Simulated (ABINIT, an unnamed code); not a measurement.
# RbCl (Pm-3m): elastic constants by linear response

Wanted: the second derivatives of the energy of RbCl (Pm-3m) by strain, field and displacement.

Main program and level: ABINIT 10.8.3; DFT LDA, scalar-relativistic, plane waves, PseudoDojo norm-conserving pseudopotentials.

### Step 1. Starting point

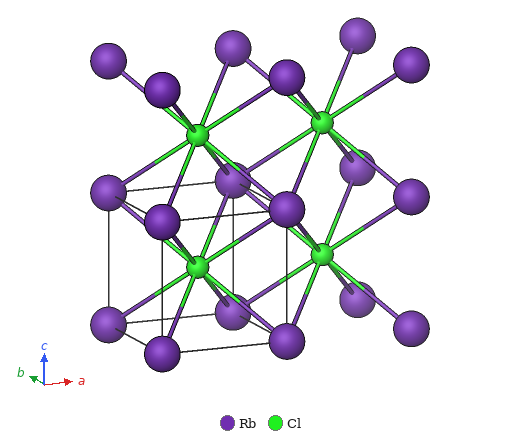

The starting structure, seen slightly off an axis (rubidium purple, chlorine green). 2×1×2 cells are drawn. Some periodic images of atoms are drawn too.

### Step 2. Relaxation

The harmonic expansion starts where the forces on the atoms vanish, and stress shifts the frequencies, so cell and atoms are relaxed with tight thresholds.

The starting cell comes from a relaxation made beforehand in the unnamed code (LDA, PseudoDojo NC).

Input file relax.abi:

```
# relaxation
ionmov 2
optcell 2
dilatmx 1.08
ntime 40
tolmxf 1.0d-05
tolvrs 1.0d-14
prtwf 0
prtden 0
chksymtnons 0

# basis, mesh and filling
ecut 24.0
ecutsm 0.5
ngkpt 6 6 6
nshiftk 1
shiftk 0.0 0.0 0.0
istwfk *1
occopt 1
nband 8
nstep 100
diemac 9.0
prtebands 0
prtgsr 0
useylm 1

# cell and atoms
acell 3*1.0 Angstrom
rprim 
    3.785433444 0.0 0.0
    0.0 3.785433444 0.0
    0.0 0.0 3.785433444
ntypat 2
znucl 37 17
natom 2
typat 1 2
xred 
    0.0 0.0 0.0
    0.5 0.5 0.5
pp_dirpath "./pseudo"
pseudos "Rb.upf, Cl.upf"
```

Run with:

```console
$ OMP_NUM_THREADS=1 mpirun -n 2 abinit relax.abi > relax.log
```

Numbers of over 12 decimals in the logs are rounded to 6 here.

relax.abo, the main output file:

```text
[banners, grids, parts of the stress and lines that vanish by symmetry left out]
- input  file    -> relax.abi
- output file    -> relax.abo
- root for input  files -> relaxi
[...]
Symmetries : space group Pm -3 m (#221); Bravais cP (primitive cubic)
[...]
mpw =        2624          nfft =       46656          nkpt =          20
[...]
== DATASET  1 ==================================================================
[...]
cutoff_energies: {ecut:  24.0, pawecutdg:  -1.0, }
[...]
ETOT  1  -43.626169874781    -4.363E+01 1.743E-01 7.059E+01
 ETOT  2  -43.651104173455    -2.493E-02 7.664E-06 3.331E+00
 ETOT  3  -43.652138107912    -1.034E-03 1.544E-05 7.581E-01
 ETOT  4  -43.652253024482    -1.149E-04 2.933E-06 1.923E-03
 ETOT  5  -43.652253527840    -5.034E-07 9.750E-09 2.560E-04
[...]
ETOT 10  -43.652253572749     7.034E-13 5.686E-17 3.902E-14
 ETOT 11  -43.652253572750    -1.236E-12 2.053E-19 1.993E-16
 At SCF step   11       vres2   =  1.99E-16 < tolvrs=  1.00E-14 =>converged.
[...]
sigma(1 1)= -9.27611710E-08  sigma(3 2)=  0.00000000E+00
  sigma(2 2)= -9.27611710E-08  sigma(3 1)=  0.00000000E+00
  sigma(3 3)= -9.27611710E-08  sigma(2 1)=  0.00000000E+00
[...]
convergence: {deltae: -1.236E-12, res2:  1.993E-16, residm:  2.053E-19, diffor: null, }
etotal    :  -4.36522536E+01
[...]
At Broyd/MD step   1, gradients are converged :
[...]
sigma(1 1)= -9.27611710E-08  sigma(3 2)=  0.00000000E+00
  sigma(2 2)= -9.27611710E-08  sigma(3 1)=  0.00000000E+00
  sigma(3 3)= -9.27611710E-08  sigma(2 1)=  0.00000000E+00
[...]
- sigma(1 1)= -2.72912787E-03  sigma(3 2)=  0.00000000E+00
- sigma(2 2)= -2.72912787E-03  sigma(3 1)=  0.00000000E+00
- sigma(3 3)= -2.72912787E-03  sigma(2 1)=  0.00000000E+00
[...]
fcart     -0.0000000000E+00 -0.0000000000E+00 -0.0000000000E+00
           strten     -9.2761171010E-08 -9.2761171008E-08 -9.2761171003E-08
================================================================================

[key lines of the parts left out:]
pressure_GPa:   2.7291E-03
Total energy (etotal) [Ha]= -4.36522535727499E+01
```

Wall time 14 s (2 MPI ranks of Arm Neoverse N1, shared host); 29 s of CPU time.

Little changed from the start: no atom moved by 0.005 Å and no cell edge by 0.1 %.

Numbers from this step:

```
volume per atom : 27.12 Å³
pressure        : 0.002729 GPa
```

### Step 3. Self-consistent run for the response

First-order wavefunctions inherit every error of the ground state, hence the very tight tolvrs. The mesh is shifted off Γ, since shifted meshes converge sums over the zone faster. ecutsm smooths the kinetic energy at the cutoff, which the strain response needs since the basis changes with the cell.

Input file gs.abi:

```
# ground state
tolvrs 1.0d-16
prtden 1
prtwf 1

# basis, mesh and filling
ecut 24.0
ecutsm 0.5
ngkpt 6 6 6
nshiftk 1
shiftk 0.5 0.5 0.5
istwfk *1
occopt 1
nband 8
nstep 100
diemac 9.0
prtebands 0
prtgsr 0
useylm 1

# cell and atoms
acell 3*1.0 Angstrom
rprim 
    3.785433447 0.0 0.0
    0.0 3.785433447 0.0
    0.0 0.0 3.785433447
ntypat 2
znucl 37 17
natom 2
typat 1 2
xred 
    0.0 0.0 0.0
    0.5 0.5 0.5
pp_dirpath "./pseudo"
pseudos "Rb.upf, Cl.upf"
```

Run with:

```console
$ OMP_NUM_THREADS=1 mpirun -n 2 abinit gs.abi > gs.log
```

gs.abo, the main output file:

```text
[banners, grids, parts of the stress and lines that vanish by symmetry left out]
- input  file    -> gs.abi
- output file    -> gs.abo
- root for input  files -> gsi
[...]
Symmetries : space group Pm -3 m (#221); Bravais cP (primitive cubic)
[...]
mpw =        2070          nfft =       32768          nkpt =          10
[...]
== DATASET  1 ==================================================================
[...]
cutoff_energies: {ecut:  24.0, pawecutdg:  -1.0, }
[...]
ETOT  1  -43.599975190247    -4.360E+01 1.909E-01 3.418E+01
 ETOT  2  -43.652115731585    -5.214E-02 2.198E-05 8.778E-01
 ETOT  3  -43.652218478542    -1.027E-04 2.475E-06 1.873E-01
 ETOT  4  -43.652253315779    -3.484E-05 1.309E-06 1.219E-02
 ETOT  5  -43.652256738267    -3.422E-06 1.081E-07 2.345E-03
[...]
ETOT 13  -43.652257334140     1.549E-12 1.084E-20 1.874E-16
 ETOT 14  -43.652257334140    -5.898E-13 4.006E-22 7.869E-20
 At SCF step   14       vres2   =  7.87E-20 < tolvrs=  1.00E-16 =>converged.
[...]
sigma(1 1)=  1.31011570E-07  sigma(3 2)=  0.00000000E+00
  sigma(2 2)=  1.31011570E-07  sigma(3 1)=  0.00000000E+00
  sigma(3 3)=  1.31011570E-07  sigma(2 1)=  0.00000000E+00
[...]
convergence: {deltae: -5.898E-13, res2:  7.869E-20, residm:  4.006E-22, diffor: null, }
etotal    :  -4.36522573E+01
[...]
sigma(1 1)=  1.31011570E-07  sigma(3 2)=  0.00000000E+00
  sigma(2 2)=  1.31011570E-07  sigma(3 1)=  0.00000000E+00
  sigma(3 3)=  1.31011570E-07  sigma(2 1)=  0.00000000E+00
[...]
- sigma(1 1)=  3.85449347E-03  sigma(3 2)=  0.00000000E+00
- sigma(2 2)=  3.85449347E-03  sigma(3 1)=  0.00000000E+00
- sigma(3 3)=  3.85449347E-03  sigma(2 1)=  0.00000000E+00
[...]
fcart     -0.0000000000E+00 -0.0000000000E+00 -0.0000000000E+00
           strten      1.3101157009E-07  1.3101157010E-07  1.3101157010E-07
================================================================================

[key lines of the parts left out:]
pressure_GPa:  -3.8545E-03
```

Elapsed: 7.2 s, on 2 MPI ranks.

This step gave:

```yaml
pressure: -0.003854 GPa
```

The cell stands at -0.0039 GPa, close enough for phonons.

### Step 4. Empty bands

Empty bands on the ground state's density check that the gap assumed so far is there in this cell.

Input file gap.abi:

```
# empty bands on the ground state's density
iscf -2
getden_filepath "gso_DEN"
tolwfr 1.0d-12
nbdbuf 2
prtwf 0

# basis, mesh and filling
ecut 24.0
ecutsm 0.5
ngkpt 6 6 6
nshiftk 1
shiftk 0.0 0.0 0.0
istwfk *1
occopt 1
nband 12
nstep 100
diemac 9.0
prtebands 0
prtgsr 0
useylm 1

# cell and atoms
acell 3*1.0 Angstrom
rprim 
    3.785433447 0.0 0.0
    0.0 3.785433447 0.0
    0.0 0.0 3.785433447
ntypat 2
znucl 37 17
natom 2
typat 1 2
xred 
    0.0 0.0 0.0
    0.5 0.5 0.5
pp_dirpath "./pseudo"
pseudos "Rb.upf, Cl.upf"
```

Run with:

```console
$ OMP_NUM_THREADS=1 mpirun -n 2 abinit gap.abi > gap.log
```

gap.abo, the main output file:

```text
[banners, grids, parts of the stress and lines that vanish by symmetry left out]
- input  file    -> gap.abi
- output file    -> gap.abo
- root for input  files -> gapi
[...]
Symmetries : space group Pm -3 m (#221); Bravais cP (primitive cubic)
[...]
mpw =        2103          nfft =       32768          nkpt =          20
[...]
== DATASET  1 ==================================================================
[...]
cutoff_energies: {ecut:  24.0, pawecutdg:  -1.0, }
[...]
-outvars: echo values of variables after computation
            acell      1.8897261259E+00  1.8897261259E+00  1.8897261259E+00 Bohr
================================================================================
```

Wall time 9.7 s (2 MPI ranks); 19 s of CPU time.

Numbers from this step:

```yaml
gap_on_the_k_mesh: 5.098 eV
```

In this cell the gap on the mesh is 5.1 eV, indirect (smallest direct 5.2 eV), so fixed occupations hold.

### Step 5. Zone-centre response

The derivative of the wavefunctions by k comes first, since the response to a field is built on it; then the field and the displacements that symmetry doesn't supply are solved at q = 0. Strain perturbations add the elastic tensor; with an inversion centre the piezoelectric one vanishes.

It reads the wavefunctions written in step 3.

Input file dfpt_gamma.abi:

```
ndtset 2

# common to the responses
getwfk_filepath "gso_WFK"
kptopt 2
nqpt 1
qpt 0.0 0.0 0.0
asr 0
chneut 0

# d/dk
rfelfd1 2
rfdir1 1 1 1
iscf1 -3
tolwfr1 1.0d-20

# displacements, field, strain
rfphon2 1
rfatpol2 1 2
rfdir2 1 1 1
rfelfd2 3
getddk2 1
rfstrs2 3
tolvrs2 1.0d-10
prtwf2 0

# basis, mesh and filling
ecut 24.0
ecutsm 0.5
ngkpt 6 6 6
nshiftk 1
shiftk 0.5 0.5 0.5
istwfk *1
occopt 1
nband 8
nstep 100
diemac 9.0
prtebands 0
prtgsr 0
useylm 1

# cell and atoms
acell 3*1.0 Angstrom
rprim 
    3.785433447 0.0 0.0
    0.0 3.785433447 0.0
    0.0 0.0 3.785433447
ntypat 2
znucl 37 17
natom 2
typat 1 2
xred 
    0.0 0.0 0.0
    0.5 0.5 0.5
pp_dirpath "./pseudo"
pseudos "Rb.upf, Cl.upf"
```

Run with:

```console
$ OMP_NUM_THREADS=1 mpirun -n 2 abinit dfpt_gamma.abi > dfpt_gamma.log
```

dfpt_gamma.abo, the main output file:

```text
[banners, grids, parts of the stress and lines that vanish by symmetry left out]
- input  file    -> dfpt_gamma.abi
- output file    -> dfpt_gamma.abo
- root for input  files -> dfpt_gammai
[...]
DATASET    1 : space group Pm -3 m (#221); Bravais cP (primitive cubic)
[...]
nfft =       32768          nkpt =         108
[...]
DATASET    2 : space group Pm -3 m (#221); Bravais cP (primitive cubic)
[...]
nfft =       32768          nkpt =         108
[...]
== DATASET  1 ==================================================================
[...]
cutoff_energies: {ecut:  24.0, pawecutdg:  -1.0, }
[...]
- 17.00000   7.00000  180309                  znucl, zion, pspdat
[...]
Perturbation : derivative vs k along direction   1
[...]
-ETOT  1  -12.017994039437     -1.202E+01 5.912E-01 0.000E+00
 ETOT  2  -12.047443712341     -2.945E-02 4.460E-03 0.000E+00
 ETOT  3  -12.047690551627     -2.468E-04 1.641E-05 0.000E+00
 ETOT  4  -12.047693102434     -2.551E-06 1.015E-07 0.000E+00
 ETOT  5  -12.047693130985     -2.855E-08 2.985E-09 0.000E+00
[...]
At SCF step   12   max residual=  1.00E-20 < tolwfr=  1.00E-20 =>converged.
[...]
Perturbation : derivative vs k along direction   2
[...]
-ETOT  1  -12.017621907981     -1.202E+01 3.388E-01 0.000E+00
[...]
At SCF step   12   max residual=  1.00E-20 < tolwfr=  1.00E-20 =>converged.
[...]
Perturbation : derivative vs k along direction   3
[...]
-ETOT  1  -12.017994037818     -1.202E+01 5.912E-01 0.000E+00
[...]
At SCF step   12   max residual=  1.00E-20 < tolwfr=  1.00E-20 =>converged.
[...]
1        1       0.8850575458   -0.0000000000
     1        2       0.0000000000    0.0000000000
     1        3       0.0000000000    0.0000000000
     2        1       0.0000000000    0.0000000000
     2        2       0.8850575458    0.0000000000
     2        3       0.0000000000    0.0000000000
     3        1       0.0000000000    0.0000000000
     3        2       0.0000000000    0.0000000000
     3        3       0.8850575457   -0.0000000000
[...]
== DATASET  2 ==================================================================
[...]
cutoff_energies: {ecut:  24.0, pawecutdg:  -1.0, }
[...]
Perturbation : displacement of atom   1   along direction   1
[...]
-ETOT  1   1.091018     -9.664E+02 3.790E+00 4.088E+01
[...]
At SCF step   10       vres2   =  6.30E-14 < tolvrs=  1.00E-10 =>converged.
[...]
Perturbation : displacement of atom   2   along direction   1
[...]
-ETOT  1   1.293484     -6.216E+02 1.506E+00 4.331E+02
[...]
At SCF step   10       vres2   =  8.09E-12 < tolvrs=  1.00E-10 =>converged.
[...]
Perturbation : homogeneous electric field along direction   1
[...]
-ETOT  1  -37.080221537397     -3.708E+01 9.259E-01 6.984E+03
[...]
At SCF step   10       vres2   =  1.98E-12 < tolvrs=  1.00E-10 =>converged.
[...]
-ETOT  1   7.727716     -2.947E+01 5.612E+00 8.601E+03
[...]
At SCF step   11       vres2   =  1.85E-12 < tolvrs=  1.00E-10 =>converged.
[...]
-ETOT  1   7.725785     -2.947E+01 4.128E+00 8.600E+03
[...]
-ETOT  1   7.727716     -2.947E+01 5.612E+00 8.601E+03
[...]
-ETOT  1  0.927110     -1.695E+01 7.596E-01 1.241E+03
[...]
-ETOT  1  0.927204     -1.695E+01 7.596E-01 1.241E+03
[...]
At SCF step    8       vres2   =  2.07E-11 < tolvrs=  1.00E-10 =>converged.
[...]
-ETOT  1  0.927110     -1.695E+01 7.596E-01 1.241E+03
[...]
ETOT  7  0.167550     -8.553E-11 1.047E-12 1.178E-09
 ETOT  8  0.167550     -1.211E-12 1.741E-14 1.621E-11
 At SCF step    8       vres2   =  1.62E-11 < tolvrs=  1.00E-10 =>converged.
[...]
Dielectric tensor, in cartesian coordinates,
[...]
1    4   1    4         2.9024804911        -0.0000000000
   1    4   2    4        -0.0000000000        -0.0000000000
   1    4   3    4        -0.0000000000        -0.0000000000
   2    4   1    4        -0.0000000000        -0.0000000000
   2    4   2    4         2.9024804911        -0.0000000000
   2    4   3    4        -0.0000000000        -0.0000000000
   3    4   1    4        -0.0000000000        -0.0000000000
   3    4   2    4        -0.0000000000        -0.0000000000
   3    4   3    4         2.9024804911        -0.0000000000
  Effective charges, in cartesian coordinates,
[...]
1    1   1    4         1.2342601738         0.0000000000
   2    1   1    4         0.0000000000         0.0000000000
   3    1   1    4         0.0000000000         0.0000000000
   1    2   1    4        -1.2331124513         0.0000000000
   2    2   1    4         0.0000000000         0.0000000000
[...]
Effective charges, in cartesian coordinates,
[...]
Rigid-atom elastic tensor , in cartesian coordinates,
[...]
Rigid-atom proper piezoelectric tensor, in cartesian coordinates,
[...]
2    4   2    6         0.0000000000         0.0000000000
   2    4   3    6         0.0000000000         0.0000000000
   3    4   1    5         0.0000000000         0.0000000000
   3    4   2    5         0.0000000000         0.0000000000
   3    4   3    5         0.0000000000         0.0000000000
   3    4   1    6         0.0000000000         0.0000000000
   3    4   2    6         0.0000000000         0.0000000000
   3    4   3    6         0.0000000000         0.0000000000
  Phonon wavevector (reduced coordinates) :  0.00000  0.00000  0.00000
 Phonon energies in Hartree :
[...]
Phonon frequencies in cm-1    :
- -5.255065E-01 -5.255064E-01 -5.255061E-01  1.201043E+02  1.201043E+02
-  1.201043E+02
  Phonon at Gamma, with non-analyticity in the
[...]
Phonon energies in Hartree :
[...]
Phonon frequencies in cm-1    :
- -5.255065E-01 -5.255064E-01 -5.242830E-01  1.201043E+02  1.201043E+02
-  1.827585E+02
  Phonon at Gamma, with non-analyticity in the
[...]
Phonon energies in Hartree :
[...]
Phonon frequencies in cm-1    :
- -5.255065E-01 -5.255061E-01 -5.242833E-01  1.201043E+02  1.201043E+02
-  1.827585E+02
  Phonon at Gamma, with non-analyticity in the
[...]
Phonon energies in Hartree :
[...]
Phonon frequencies in cm-1    :
- -5.255064E-01 -5.255061E-01 -5.242834E-01  1.201043E+02  1.201043E+02
-  1.827585E+02
[...]
fcart2     0.0000000000E+00  0.0000000000E+00  0.0000000000E+00
           strten2     0.0000000000E+00  0.0000000000E+00  0.0000000000E+00
================================================================================
```

It took 3.6 min on 2 MPI ranks; 7.2 min of CPU time.

Read from the output:

```yaml
miss_of_the_charge_sum_rule: 0.001148 e
largest_acoustic_frequency_at_the_zone_centre_before_the_sum_rule: -0.53 cm⁻¹
highest_optical_zone_centre_mode_no_lo_to_term: 120.1 cm⁻¹
lowest_optical_zone_centre_mode: 120.1 cm⁻¹
mean_high_frequency_dielectric_constant: 2.902
largest_born_charge_in_size_third_of_the_trace: 1.234 e
```

Born charge (rows field, columns displacement), before the sum rule (e), principal values of the symmetric part by kind of site:

| atom | atoms with these values | low | middle | high | mean |
| --- | --- | --- | --- | --- | --- |
| Rb1 | 1 | 1.23 | 1.23 | 1.23 | 1.23 |
| Cl2 | 1 | -1.23 | -1.23 | -1.23 | -1.23 |

In full for Rb1:

```
1.23 0.00 0.00
0.00 1.23 0.00
0.00 0.00 1.23
```

High-frequency dielectric tensor:

```
2.90 0.00 0.00
0.00 2.90 0.00
0.00 0.00 2.90
```

The acoustic modes at Γ come out as far as 0.5 cm⁻¹ from zero, where they should vanish, a small numerical error; the Born charges miss their sum rule by 0.0011 e, which is good.

(Part 1 of 3 ends here.)

[Host names and launcher messages were left out of these logs when they were recorded.]

[Logs are printed without paths, hosts, clocks, repeated set-up lines and the standing remarks that a program may print on its own settings, such as how far it seeks lower states.]

[Hosts, paths, dates, database ids (printed as entryN), source tags and the programs' standing remarks are cut or masked in the printed files.]
